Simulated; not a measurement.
# Bands, cutoff and cost in G0W0 for GaS (P6_3/mmc)

Wanted: a G0W0 gap for GaS (P6_3/mmc) that is converged in bands and cutoff, or an estimate of the limit.

Program: an electronic-structure code. Level of theory: G0W0 on PBE, plane waves, PAW. Results are calculated unless marked as measured.

### 1. Set-up

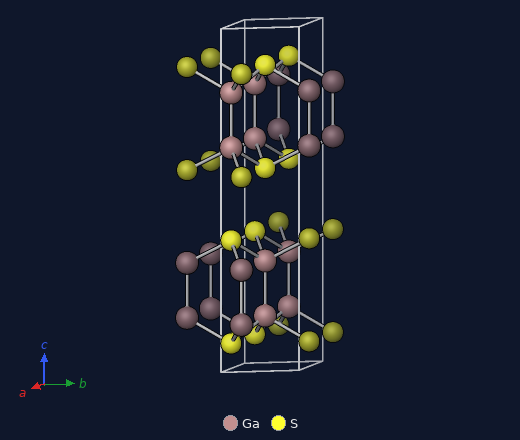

The starting structure, seen slightly off an axis (gallium pink, sulfur yellow). 2×1×1 cells are drawn. Some periodic images of atoms are drawn too.

Coordinates:

```cif
data_structure
_symmetry_space_group_name_H-M 'P6_3/mmc'
_symmetry_Int_Tables_number 194
_cell_length_a 3.5850
_cell_length_b 3.5850
_cell_length_c 15.5000
_cell_angle_alpha 90.000
_cell_angle_beta 90.000
_cell_angle_gamma 120.000
_cell_volume 172.52
loop_
_atom_site_label
_atom_site_type_symbol
_atom_site_symmetry_multiplicity
_atom_site_Wyckoff_symbol
_atom_site_fract_x
_atom_site_fract_y
_atom_site_fract_z
_atom_site_occupancy
Ga1 Ga 4 f 0.33333 0.66667 0.17000 1
S1 S 4 f 0.33333 0.66667 0.60000 1
```

The cell and positions come from the Crystallography Open Database and are kept as given unless a step says otherwise. The default PAW set here is soft_2. Its files were made with PBE.

### 2. 210 empty bands, screening to 66 eV

G0W0 replaces the xc potential by the self-energy, built once from these orbitals. Only a window of levels is corrected, while the sums run over the empty bands that the input names.

input.yaml

```yaml
crystal:
  lattice:
    - [3.585, 0.0, 0.0]
    - [-1.7925, 3.1047010726, 0.0]
    - [0.0, 0.0, 15.5]
  atoms:
    - { symbol: Ga, position: [0.3333333333, 0.6666666667, 0.17] }
    - { symbol: Ga, position: [0.6666666667, 0.3333333333, 0.67] }
    - { symbol: Ga, position: [0.3333333333, 0.6666666667, 0.33] }
    - { symbol: Ga, position: [0.6666666667, 0.3333333333, 0.83] }
    - { symbol: S, position: [0.3333333333, 0.6666666667, 0.6] }
    - { symbol: S, position: [0.6666666667, 0.3333333333, 0.1] }
    - { symbol: S, position: [0.3333333333, 0.6666666667, 0.9] }
    - { symbol: S, position: [0.6666666667, 0.3333333333, 0.4] }
kpoints:
  mp_grid: { grid: [6, 6, 2] }
hamiltonian:
  xc: pbe
scf:
  occupations: { method: fixed }
gw:
  n_empty_bands: 210
  ecut_chi: 66
  qp_bands: [v2, c2]
  qp_kpoints: band_edges
  screening: { model: contour_deformation }
```

Started as:

```sh
dft run input.yaml --threads 3 --pin off --max-ram 64512MiB --backend cuda --events-out ev --progress --plain --runs-dir out --devices 1 --max-vram 24GiB  # rebuilt from the run's record
```

Numbers of over 12 decimals in the logs are rounded to 6 here.

Log:

```text
GPUs: using 1 of 1 available (devices: 1).
Engine: dft, x86_64-unknown-linux-gnu
Pseudopotentials: kind: paw
Pseudopotential: Ga, paw, valence charge 13, recommended cutoff 420 eV (normal), Ga.paw
Pseudopotential: S, paw, valence charge 6, recommended cutoff 420 eV (normal), S.paw
Functional definition: PBE
  parameter kappa = 0.804
  parameter beta = 0.066725
  exchange = pbe_x(kappa = kappa, mu = beta*pi^2/3)
  correlation = pbe_c(beta = beta)
device memory: the entry about to start is reckoned to put 2.5 GiB on a device that reports 69.2 GiB free (of which the cap on the GPU budget leaves the run 24.0 GiB)
GPU FFT provider: cuFFT
GPU libraries: cuBLAS 13.8.2, cuFFT 12.4.0, cuSOLVER 12.3.4
Crystal: 8 atoms, lattice volume = 172.520 Å³
Basis set: ecut = 420 eV, 3333 PW (Γ)
Bands: 46, of which v1, the nominal top of the filled ones, is band 38 counted from 1 (37 counted from 0)
Symmetry: 24 space group operations
Space group: P63/mmc (ITA 194), of the structure as read, at distance tolerance 5.6e-5 Å
k-points: 14 of 72
Non-local potential: Ga, projectors of the file, l = 0: 2, l = 1: 2, l = 2: 3, l = 3: 1
Non-local potential: S, projectors of the file, l = 0: 2, l = 1: 2, l = 2: 2
PAW form: soft (Blöchl's): semilocal exchange-correlation on the pseudo side does not see the compensation charge
PAW one-centre angular grid: Ga, 590 points (default); XC on 64 Gauss nodes
PAW one-centre angular grid: S, 110 points (default); XC on 64 Gauss nodes
Initial density: superposition of atomic densities (neutral atoms: chi_scale 0, normalization atom), corrected by the library's trained network
Initial wavefunctions: pseudopotential atomic-orbital guess
GPU buffer pool allocated for 62208 grid points (all kernels)
GPU transforms: local potential and band sums: pruned to the plane-wave sphere, on 24×24×108
Functional: x = pbe(κ = 0.804, μ = 0.219515), c = pbe(β = 0.066725)
SCF iter   1: F=—  HF=-18745.454838 eV  |F-HF|=—  |Δ(HF+E_count)|=         —  Δρ=1.20e-3  dr2=2.10e-3  ethr=1.77e-3  ⟨swp⟩=4.6  Hψ=2102  notcnv=0  defer=70
preconditioner: auto → Resta (q_TF=auto, 2.380 Å⁻¹)  ε∞=4.0  [insulator: Δε(μ)=1.568 eV  Ē_g=14.161 eV  n_scr=52 (ndim 8)  ℏωp=24.6 eV  f_vac=0.035  ε∞_Penn≈4.0]
SCF iter   2: F=—  HF=-18745.454815 eV  |F-HF|=—  |Δ(HF+E_count)|=   2.31e-5  Δρ=6.25e-4  dr2=4.76e-4  ethr=2.76e-6  ⟨swp⟩=2.1  Hψ=1317  notcnv=0  defer=84
SCF iter   3: F=—  HF=-18745.455231 eV  |F-HF|=—  |Δ(HF+E_count)|=   4.16e-4  Δρ=2.02e-4  dr2=4.98e-5  ethr=6.26e-7  ⟨swp⟩=2.0  Hψ=1149  notcnv=0  defer=84
SCF iter   4: F=—  HF=-18745.455239 eV  |F-HF|=—  |Δ(HF+E_count)|=   7.54e-6  Δρ=7.14e-5  dr2=6.83e-6  ethr=6.55e-8  ⟨swp⟩=2.0  Hψ=1123  notcnv=0  defer=56
SCF iter   5: F=—  HF=-18745.455247 eV  |F-HF|=—  |Δ(HF+E_count)|=   7.89e-6  Δρ=2.30e-5  dr2=1.12e-6  ethr=8.99e-9  ⟨swp⟩=3.0  Hψ=1155  notcnv=0  defer=56
SCF iter   6: F=-18745.455248 eV  HF=-18745.455248 eV  |F-HF|=1.19e-7  |Δ(HF+E_count)|=   1.83e-6  Δρ=6.23e-6  dr2=8.73e-8  ethr=1.32e-10  ⟨swp⟩=7.9  Hψ=2454  notcnv=0
SCF 1 converged in 6 iterations: F = -18745.455248 eV  dr2 = 8.73e-8
  greatest PAW one-centre occupation: 0.995 electrons in one spin orbital (limit 2), on the Ga atom at site 3 (counted from 0), in its partial waves of l = 2
device memory: the entry about to start is reckoned to put 3.1 GiB (of the 3.2 GiB reckoned in all, the device holds 0.1 GiB already) on a device that reports 69.1 GiB free (of which the cap on the GPU budget leaves the run 24.0 GiB)
NSCF: frozen V_eff on 14 k-points
the band table was solved once the SCF had ended and its energy, with any forces and stress, was formed, with the checks that follow a solve (2394 applications of the Hamiltonian). They found nothing against the state; the energy, forces and stress were not computed again (output.eigenvalues in the input reference)
device memory: the entry about to start is reckoned to put 4.3 GiB on a device that reports 69.1 GiB free (of which the cap on the GPU budget leaves the run 24.0 GiB)
NSCF: frozen V_eff on 14 k-points
G₀W₀ screening: q 1/14
[... further progress lines ...]
SCF converged after 6 iterations
Free energy (F): -18745.455248 eV
Harris-Foulkes:  -18745.455248 eV  (|F-HF|=1.19e-7)
Internal energy: -18745.455248 eV  (E = F + TS)
E sigma→0 (E₀):  -18745.455248 eV
Fermi energy:    6.352174 eV
--- Per-component energies (eV) ---
  E_band       = -315.405779
  E_kinetic    = 888.952545
  E_local      = -9992.036577  (includes V_loc(G=0)·N_el)
  E_nonlocal   = 1815.495738
  E_hartree    = 4610.451531
  E_xc         = -663.677793
  E_vxc        = -580.207162  (∫ρ·V_xc dr)
  E_paw        = -10358.867469  (= ΣΔE_a)
  E_vpaw       = -1668.509958  (= ΣTr[D̂ρ^β])
  E_aug_tail   = -0.000440  (compensation charges beyond the density's cutoff)
  E_ewald      = -5045.772784
  E_smearing   = -0.000000  (= −TS)
  E_closure    = -0.000000  (closes the sum)
  Σ components = -18745.455248   (vs F -18745.455248, Δ=0.00e0)
--- Band table (eV; the first three rows and the last of 14) ---
  k-point 0: bands = [... 34 lower, 4.9021, 4.9269, 4.9269, 6.3522, 7.9957, 8.6947, 9.1915, 9.4005, ... 4 higher]
  k-point 1: bands = [... 34 lower, 4.8968, 4.8968, 5.6258, 5.6258, 8.4362, 8.4362, 9.2779, 9.2779, ... 4 higher]
  k-point 2: bands = [... 34 lower, 4.4525, 4.5880, 5.2769, 6.1373, 9.0819, 9.3544, 9.4471, 9.7249, ... 4 higher]
  k-point 13: bands = [... 34 lower, 3.8033, 3.8033, 4.5171, 4.5171, 8.3517, 8.3517, 9.4114, 9.4114, ... 4 higher]
--- G₀W₀: contour deformation, 6 samples at zero and on the imaginary axis and 1 off it, 72 q-points, 210 empty bands' worth ---
  eigenvalues of the whole cell's RPA ε∞ on this k-mesh (on a slab, of 1 + 4πα/V) = 5.3298, 6.8581, 6.8581; static W/v taken at q = 0 is 0.149743
  bands read: the sum over 248 bands ends inside a degenerate multiplet in 1 slot, whose members it reads at an even weight; the widest, k=0: bands 248 to 249 (counted from 1) at 1/2 each
  gw.qp_kpoints: band_edges: 11 of 14 stored k-points solved, in 1 pass; an edge of the gap read off the rows below is read off those points alone
    valence top: of the k-points left out ik 9 came nearest to being solved in a further pass, in band 37 (counted from 1, as in the quasiparticle table): it holds the edge there only if its correction is more favourable than any solved in that band by at least 0.833 eV; those differ by 0.204 eV
    conduction bottom: of the k-points left out ik 10 came nearest to being solved in a further pass, in band 39 (counted from 1, as in the quasiparticle table): it holds the edge there only if its correction is more favourable than any solved in that band by at least 0.667 eV; those differ by 0.604 eV
    ik  band        ε_KS         Σx   Σc(E_QP)       V_xc       Z   E_QP_lin       E_QP  E_QP is
     0    37      4.9269   -19.2720     2.3010   -16.6147  0.7618     4.5690     4.5707  root
     0    38      6.3522   -17.5461     1.6778   -15.5215  0.7686     6.0042     6.0054  root
     0    39      7.9957   -10.4477    -3.5630   -14.7564  0.7919     8.7469     8.7413  root
     0    40      8.6947   -10.5467    -3.7399   -15.0891  0.7828     9.5052     9.4971  root
     1    37      5.6258   -16.7470     1.7056   -14.6354  0.7666     5.2177     5.2198  root
     1    38      5.6258   -16.7470     1.7056   -14.6354  0.7666     5.2177     5.2198  root
     1    39      8.4362   -10.8221    -3.5588   -15.1455  0.7854     9.2074     9.2009  root
     1    40      8.4362   -10.8221    -3.5588   -15.1455  0.7854     9.2074     9.2009  root
     2    37      5.2769   -16.4010     1.9057   -13.9937  0.7653     4.7716     4.7753  root
     2    38      6.1373   -17.4548     1.7542   -15.3321  0.7679     5.7673     5.7688  root
     2    39      9.0819   -10.7743    -3.7622   -15.3865  0.7796     9.9415     9.9319  root
     2    40      9.3544   -10.7222    -3.8826   -15.4991  0.7746    10.2608    10.2488  root
     3    37      5.7691   -17.1035     1.8255   -14.8602  0.7667     5.3492     5.3513  root
     3    38      5.7691   -17.1035     1.8255   -14.8602  0.7667     5.3492     5.3513  root
     3    39      9.2041   -10.5616    -3.8033   -15.2105  0.7785    10.0595    10.0496  root
     3    40      9.2041   -10.5616    -3.8033   -15.2105  0.7785    10.0595    10.0496  root
     4    37      5.1575   -16.5467     1.8910   -14.1979  0.7642     4.6966     4.6997  root
     4    38      5.2506   -16.7326     1.8715   -14.3899  0.7662     4.7764     4.7794  root
     4    39      8.1754    -7.4846    -3.5429   -11.4029  0.7974     8.5523     8.5507  root
     4    40      8.6183    -9.5794    -3.6450   -13.9890  0.7872     9.3898     9.3829  root
     5    37      5.2174   -16.6917     1.8896   -14.3433  0.7649     4.7557     4.7586  root
     5    38      5.2174   -16.6917     1.8896   -14.3433  0.7649     4.7557     4.7586  root
     5    39      8.4153    -7.8626    -3.5758   -11.8637  0.7938     8.8426     8.8405  root
     5    40      8.4153    -7.8626    -3.5758   -11.8637  0.7938     8.8426     8.8405  root
[...]
12    37      4.3999   -16.0174     1.8983   -13.5868  0.7661     3.8633     3.8675  root
    12    38      4.3999   -16.0174     1.8983   -13.5868  0.7661     3.8633     3.8675  root
    12    39      8.1238    -6.9463    -3.3754   -10.5675  0.7962     8.3702     8.3696  root
    12    40      8.6495    -7.6855    -3.4982   -11.4920  0.7883     8.9590     8.9578  root
    13    37      4.5171   -16.6499     2.0542   -14.0947  0.7621     4.0122     4.0161  root
    13    38      4.5171   -16.6499     2.0542   -14.0947  0.7621     4.0122     4.0161  root
    13    39      8.3517    -7.2154    -3.4280   -10.9147  0.7932     8.6238     8.6230  root
    13    40      8.3517    -7.2154    -3.4280   -10.9147  0.7932     8.6238     8.6230  root
```

Run time: 16 s. Hardware: 1 × NVIDIA H100 80GB HBM3 (shared by 3 runs) with 3 threads of AMD EPYC 7R13 (Zen 3), shared host; peak memory 1.4 GiB.

Numbers from this step:

```yaml
bands_summed: 248
rpa_eps_infinity_on_this_mesh_eigenvalues: 5.330, 6.858, 6.858
plane_waves_in_the_screening_matrix: 219
q_points_in_the_mesh: 72
g0w0_gap_on_the_mesh: 2.243 eV
k_of_the_valence_top: 0, 0, 0
k_of_the_conduction_bottom: 0, -0.5, 0
starting_gap_on_the_mesh: 1.576 eV
z_at_the_valence_top: 0.7686
z_at_the_conduction_bottom: 0.7955
least_direct_g0w0_gap_on_the_computed_points: 2.736 eV
```

The gap on the mesh goes from 1.58 eV to 2.24 eV, a correction of +0.67 eV. Between the two edge states, bare exchange in place of the xc potential would open the gap by 5.72 eV, and correlation takes back 5.06 eV.

### 3. 594 empty bands, screening to 132 eV

Bands and screening cutoff are moved together, since each hides the error of the other.

Edit input.yaml of step 2 so:

```diff
@@ -21,4 +21,4 @@
 gw:
-  n_empty_bands: 210
-  ecut_chi: 66
+  n_empty_bands: 594
+  ecut_chi: 132
   qp_bands: [v2, c2]
```

Log:

```text
GPUs: using 1 of 1 available (devices: 1).
[...]
GPU FFT provider: cuFFT
GPU libraries: cuBLAS 13.8.2, cuFFT 12.4.0, cuSOLVER 12.3.4
Crystal: 8 atoms, lattice volume = 172.520 Å³
Basis set: ecut = 420 eV, 3333 PW (Γ)
Bands: 46, of which v1, the nominal top of the filled ones, is band 38 counted from 1 (37 counted from 0)
Symmetry: 24 space group operations
[...]
k-points: 14 of 72
[...]
GPU buffer pool allocated for 62208 grid points (all kernels)
[...]
SCF iter   1: F=—  HF=-18745.454838 eV  |F-HF|=—  |Δ(HF+E_count)|=         —  Δρ=1.20e-3  dr2=2.10e-3  ethr=1.77e-3  ⟨swp⟩=4.6  Hψ=2102  notcnv=0  defer=70
[...]
SCF iter   6: F=-18745.455248 eV  HF=-18745.455248 eV  |F-HF|=1.19e-7  |Δ(HF+E_count)|=   1.83e-6  Δρ=6.23e-6  dr2=8.73e-8  ethr=1.32e-10  ⟨swp⟩=7.9  Hψ=2454  notcnv=0
SCF 1 converged in 6 iterations: F = -18745.455248 eV  dr2 = 8.73e-8
[...]
NSCF: frozen V_eff on 14 k-points
[...]
G₀W₀ screening: q 1/14
[... further progress lines ...]
SCF converged after 6 iterations
Free energy (F): -18745.455248 eV
[...]
Internal energy: -18745.455248 eV  (E = F + TS)
E sigma→0 (E₀):  -18745.455248 eV
Fermi energy:    6.352174 eV
[...]
--- Band table (eV; the first three rows and the last of 14) ---
  k-point 0: bands = [... 34 lower, 4.9021, 4.9269, 4.9269, 6.3522, 7.9957, 8.6947, 9.1915, 9.4005, ... 4 higher]
  k-point 1: bands = [... 34 lower, 4.8968, 4.8968, 5.6258, 5.6258, 8.4362, 8.4362, 9.2779, 9.2779, ... 4 higher]
  k-point 2: bands = [... 34 lower, 4.4525, 4.5880, 5.2769, 6.1373, 9.0819, 9.3544, 9.4471, 9.7249, ... 4 higher]
  k-point 13: bands = [... 34 lower, 3.8033, 3.8033, 4.5171, 4.5171, 8.3517, 8.3517, 9.4114, 9.4114, ... 4 higher]
[...]
0    37      4.9269   -19.2720     1.9638   -16.6147  0.7573     4.2268     4.2335  root
     0    38      6.3522   -17.5461     1.3457   -15.5215  0.7647     5.6684     5.6733  root
     0    39      7.9957   -10.4477    -3.9076   -14.7564  0.7894     8.3982     8.3967  root
     0    40      8.6947   -10.5467    -4.0873   -15.0891  0.7800     9.1521     9.1497  root
     1    37      5.6258   -16.7470     1.4078   -14.6354  0.7634     4.9153     4.9220  root
     1    38      5.6258   -16.7470     1.4078   -14.6354  0.7634     4.9153     4.9220  root
     1    39      8.4362   -10.8221    -3.9116   -15.1455  0.7825     8.8498     8.8481  root
     1    40      8.4362   -10.8221    -3.9116   -15.1455  0.7825     8.8498     8.8481  root
[...]
13    37      4.5171   -16.6499     1.7590   -14.0947  0.7601     3.7107     3.7209  root
    13    38      4.5171   -16.6499     1.7590   -14.0947  0.7601     3.7107     3.7209  root
    13    39      8.3517    -7.2154    -3.5851   -10.9147  0.7923     8.4660     8.4658  root
    13    40      8.3517    -7.2154    -3.5851   -10.9147  0.7923     8.4660     8.4658  root
```

Wall time 39 s (1 × NVIDIA H100 80GB HBM3 (shared by 3 runs) with 3 threads); peak memory 2.5 GiB; 62 s of CPU time.

This step gave:

- bands summed: 632
- RPA ε∞ on this mesh (eigenvalues): 5.327, 6.817, 6.817
- plane waves in the screening matrix: 611
- q-points in the mesh: 72
- G0W0 gap on the mesh: 2.393 eV
- k of the valence top: 0, 0, 0
- k of the conduction bottom: 0, -0.5, 0
- starting gap on the mesh: 1.576 eV
- Z at the valence top: 0.7647
- Z at the conduction bottom: 0.7943
- least direct G0W0 gap on the computed points: 2.723 eV

Against the run with 6×6×2 mesh, 210 empty bands, screening to 66 eV, the gap moves by +0.15 eV.

### 4. 1278 empty bands, screening to 220 eV

Edit input.yaml of step 3 so:

```diff
@@ -21,4 +21,4 @@
 gw:
-  n_empty_bands: 594
-  ecut_chi: 132
+  n_empty_bands: 1278
+  ecut_chi: 220.0
   qp_bands: [v2, c2]
```

Log:

```text
GPUs: using 1 of 1 available (devices: 1).
[...]
GPU FFT provider: cuFFT
GPU libraries: cuBLAS 13.8.2, cuFFT 12.4.0, cuSOLVER 12.3.4
Crystal: 8 atoms, lattice volume = 172.520 Å³
Basis set: ecut = 420 eV, 3333 PW (Γ)
Bands: 46, of which v1, the nominal top of the filled ones, is band 38 counted from 1 (37 counted from 0)
Symmetry: 24 space group operations
[...]
k-points: 14 of 72
[...]
1    40      8.4362   -10.8221    -4.1219   -15.1455  0.7818     8.6382     8.6378  root
[...]
13    37      4.5171   -16.6499     1.6206   -14.0947  0.7597     3.5682     3.5826  root
    13    38      4.5171   -16.6499     1.6206   -14.0947  0.7597     3.5682     3.5826  root
    13    39      8.3517    -7.2154    -3.6547   -10.9147  0.7921     8.3962     8.3962  root
    13    40      8.3517    -7.2154    -3.6547   -10.9147  0.7921     8.3962     8.3962  root
[key lines of the parts left out:]
SCF converged after 6 iterations
Free energy (F): -18745.455248 eV
Fermi energy:    6.352174 eV
```

Run time: 85 s. Hardware: 1 × NVIDIA H100 80GB HBM3 (shared by 3 runs) with 3 threads; peak memory 5.7 GiB.

This step gave:

* bands summed: 1316
* RPA ε∞ on this mesh (eigenvalues): 5.329, 6.815, 6.815
* plane waves in the screening matrix: 1327
* G0W0 gap on the mesh: 2.458 eV
* k of the valence top: 0, 0, 0
* k of the conduction bottom: 0, -0.5, 0
* starting gap on the mesh: 1.576 eV
* least direct G0W0 gap on the computed points: 2.663 eV

Against the run with 6×6×2 mesh, 594 empty bands, screening to 132 eV, the gap moves by +0.07 eV.

### 5. Changing the frequency model: 6×6×2 mesh, 1278 empty bands, screening to 220 eV, plasmon pole

A plasmon pole stands in for the full frequency dependence of the screening; this run shows what that costs in accuracy.

Edit input.yaml of step 4 so:

```diff
@@ -25,2 +25,2 @@
   qp_kpoints: band_edges
-  screening: { model: contour_deformation }
+  screening: { model: godby_needs }
```

Log:

```text
GPUs: using 1 of 1 available (devices: 1).
[...]
GPU FFT provider: cuFFT
GPU libraries: cuBLAS 13.8.2, cuFFT 12.4.0, cuSOLVER 12.3.4
Crystal: 8 atoms, lattice volume = 172.520 Å³
Basis set: ecut = 420 eV, 3333 PW (Γ)
Bands: 46, of which v1, the nominal top of the filled ones, is band 38 counted from 1 (37 counted from 0)
Symmetry: 24 space group operations
[...]
k-points: 14 of 72
[...]
1    40      8.4362   -10.8221    -4.0288   -15.1455  0.7958     8.7313     8.7309  root
[...]
13    37      4.5171   -16.6499     1.6445   -14.0947  0.7786     3.6047     3.6065  root
    13    38      4.5171   -16.6499     1.6445   -14.0947  0.7786     3.6047     3.6065  root
    13    39      8.3517    -7.2154    -3.6540   -10.9147  0.8061     8.3969     8.3969  root
    13    40      8.3517    -7.2154    -3.6540   -10.9147  0.8061     8.3969     8.3969  root
[key lines of the parts left out:]
SCF converged after 6 iterations
Free energy (F): -18745.455248 eV
Fermi energy:    6.352174 eV
```

Elapsed: 3.2 min, on 1 × NVIDIA H100 80GB HBM3 (shared by 3 runs) with 3 threads; peak memory 10 GiB.

This step gave:

```yaml
bands_summed: 1316
plasmon_pole_fit_frequency: 24.65 eV
rpa_eps_infinity_on_this_mesh_eigenvalues: 5.329, 6.815, 6.815
plane_waves_in_the_screening_matrix: 1327
g0w0_gap_on_the_mesh: 2.435 eV
k_of_the_valence_top: 0, 0, 0
k_of_the_conduction_bottom: 0, -0.5, 0
starting_gap_on_the_mesh: 1.576 eV
least_direct_g0w0_gap_on_the_computed_points: 2.717 eV
```

Against the run with 6×6×2 mesh, 1278 empty bands, screening to 220 eV, the gap moves by −0.02 eV.

[end of part 1 of 2]

[Paths, hosts, dates, memory and timing lines, banners, echoed tables and standing remarks are left out of the program output.]

[Logs are printed without paths, hosts, clocks, repeated set-up lines and the standing remarks that a program may print on its own settings, such as how far it seeks lower states.]

[Runs of the session that timed out or met a known fault of the program may be left out.]

[Cells called generated may have been cut or substituted from an entry of the Crystallography Open Database or the Materials Project.]

[Hosts, paths, dates, database ids (printed as entryN), source tags and the programs' standing remarks are cut or masked in the printed files.]
